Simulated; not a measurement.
## Field-gradient calculation, with input and output: CrGa₂₆P₂₇ (part 4 of 4)

CrGa₂₆P₂₇ (defect cell, 54 atoms in the cell); DFT, PBE, plane-wave PAW, default files, scalar-relativistic, spin-polarised; cutoff 420 eV, 2×2×2 k-mesh, Fermi–Dirac smearing of 0.01 eV, collinear spins. The structure derives from an entry of the Crystallography Open Database. It belongs to a series of runs on one base structure; here: Cr on a Ga site, charge +0, host positions.

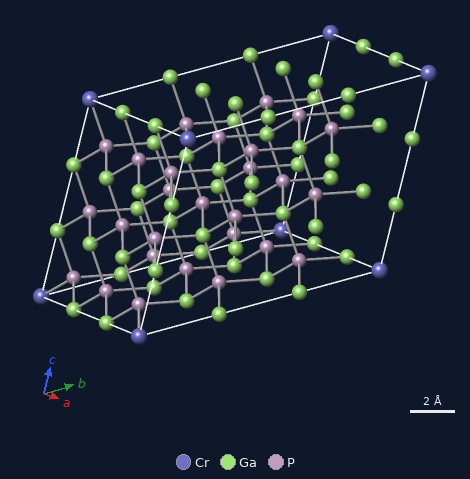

*The structure (ball-and-stick view of the cell of the calculation, seen slightly off an axis). An atom can appear more than once, as a periodic image.*

### File populations.tsv, continued
```
14	Ga	0_4S	-	0.539375	0.539208
14	Ga	1_4P	-	0.941865	0.941959
14	Ga	2_3D	-	4.991990	4.991997
15	Ga	0_4S	-	0.546613	0.537550
15	Ga	1_4P	-	0.953033	0.938967
15	Ga	2_3D	-	4.991752	4.991991
16	Ga	0_4S	-	0.539375	0.539208
16	Ga	1_4P	-	0.941865	0.941959
16	Ga	2_3D	-	4.991990	4.991997
17	Ga	0_4S	-	0.539375	0.539208
17	Ga	1_4P	-	0.941865	0.941959
17	Ga	2_3D	-	4.991990	4.991997
18	Ga	0_4S	-	0.546613	0.537550
18	Ga	1_4P	-	0.953033	0.938967
18	Ga	2_3D	-	4.991752	4.991991
19	Ga	0_4S	-	0.546613	0.537550
19	Ga	1_4P	-	0.953033	0.938967
19	Ga	2_3D	-	4.991752	4.991991
20	Ga	0_4S	-	0.539855	0.538961
20	Ga	1_4P	-	0.940887	0.942751
20	Ga	2_3D	-	4.991983	4.991982
21	Ga	0_4S	-	0.546613	0.537550
21	Ga	1_4P	-	0.953033	0.938967
21	Ga	2_3D	-	4.991752	4.991991
22	Ga	0_4S	-	0.539375	0.539208
22	Ga	1_4P	-	0.941865	0.941959
22	Ga	2_3D	-	4.991990	4.991997
23	Ga	0_4S	-	0.539375	0.539208
23	Ga	1_4P	-	0.941865	0.941959
23	Ga	2_3D	-	4.991990	4.991997
24	Ga	0_4S	-	0.539855	0.538961
24	Ga	1_4P	-	0.940887	0.942751
24	Ga	2_3D	-	4.991983	4.991982
25	Ga	0_4S	-	0.539375	0.539208
25	Ga	1_4P	-	0.941865	0.941959
25	Ga	2_3D	-	4.991990	4.991997
26	Ga	0_4S	-	0.539855	0.538961
26	Ga	1_4P	-	0.940887	0.942751
26	Ga	2_3D	-	4.991983	4.991982
27	P	0_3S	-	0.690634	0.691860
27	P	1_3P	-	1.813386	1.918239
28	P	0_3S	-	0.668709	0.663659
28	P	1_3P	-	1.823482	1.837316
29	P	0_3S	-	0.690634	0.691860
29	P	1_3P	-	1.813386	1.918239
30	P	0_3S	-	0.668709	0.663659
30	P	1_3P	-	1.823482	1.837316
31	P	0_3S	-	0.668709	0.663659
31	P	1_3P	-	1.823482	1.837316
32	P	0_3S	-	0.662410	0.662278
32	P	1_3P	-	1.837425	1.838590
33	P	0_3S	-	0.690634	0.691860
33	P	1_3P	-	1.813386	1.918239
34	P	0_3S	-	0.662410	0.662278
34	P	1_3P	-	1.837425	1.838590
35	P	0_3S	-	0.662410	0.662278
35	P	1_3P	-	1.837425	1.838590
36	P	0_3S	-	0.668709	0.663659
36	P	1_3P	-	1.823482	1.837316
37	P	0_3S	-	0.668709	0.663659
37	P	1_3P	-	1.823482	1.837316
38	P	0_3S	-	0.662410	0.662278
38	P	1_3P	-	1.837425	1.838590
39	P	0_3S	-	0.668709	0.663659
39	P	1_3P	-	1.823482	1.837316
40	P	0_3S	-	0.662090	0.662024
40	P	1_3P	-	1.838163	1.839501
41	P	0_3S	-	0.662090	0.662024
41	P	1_3P	-	1.838163	1.839501
42	P	0_3S	-	0.662410	0.662278
42	P	1_3P	-	1.837425	1.838590
43	P	0_3S	-	0.662090	0.662024
43	P	1_3P	-	1.838163	1.839501
44	P	0_3S	-	0.662410	0.662278
44	P	1_3P	-	1.837425	1.838590
45	P	0_3S	-	0.690634	0.691860
45	P	1_3P	-	1.813386	1.918239
46	P	0_3S	-	0.662410	0.662278
46	P	1_3P	-	1.837425	1.838590
47	P	0_3S	-	0.662410	0.662278
47	P	1_3P	-	1.837425	1.838590
48	P	0_3S	-	0.662410	0.662278
48	P	1_3P	-	1.837425	1.838590
49	P	0_3S	-	0.662090	0.662024
49	P	1_3P	-	1.838163	1.839501
50	P	0_3S	-	0.662410	0.662278
50	P	1_3P	-	1.837425	1.838590
51	P	0_3S	-	0.662410	0.662278
51	P	1_3P	-	1.837425	1.838590
52	P	0_3S	-	0.662410	0.662278
52	P	1_3P	-	1.837425	1.838590
53	P	0_3S	-	0.662100	0.662024
53	P	1_3P	-	1.838363	1.840018
```

### Summary

| quantity | value |
| --- | --- |
| outcome | converged |
| electrons treated | 487 |
| free energy | −122160.7031 eV |
| Fermi energy | 7.795 eV |
| net moment of the cell | 3.00 μB |
| integrated absolute moment | 3.80 μB |
| pressure | 2.40 GPa |
| field gradient V_zz (10²¹ V/m²) | Cr 0.0000, Ga 0.61, Ga 0.61, Ga 0.61, Ga −0.0415, Ga 0.61, Ga 0.61, Ga 0.61 (the first 8 of 54 sites) |
| largest force (length of the vector) | 0.400 eV/Å |
| hardware | 4 threads of Arm Neoverse V2, 24 GiB of memory available, shared host |
| wall time | 94 s (CPU time 6.1 min) |
| peak memory | 6 GiB |

The program warns: no lower state was ruled out.
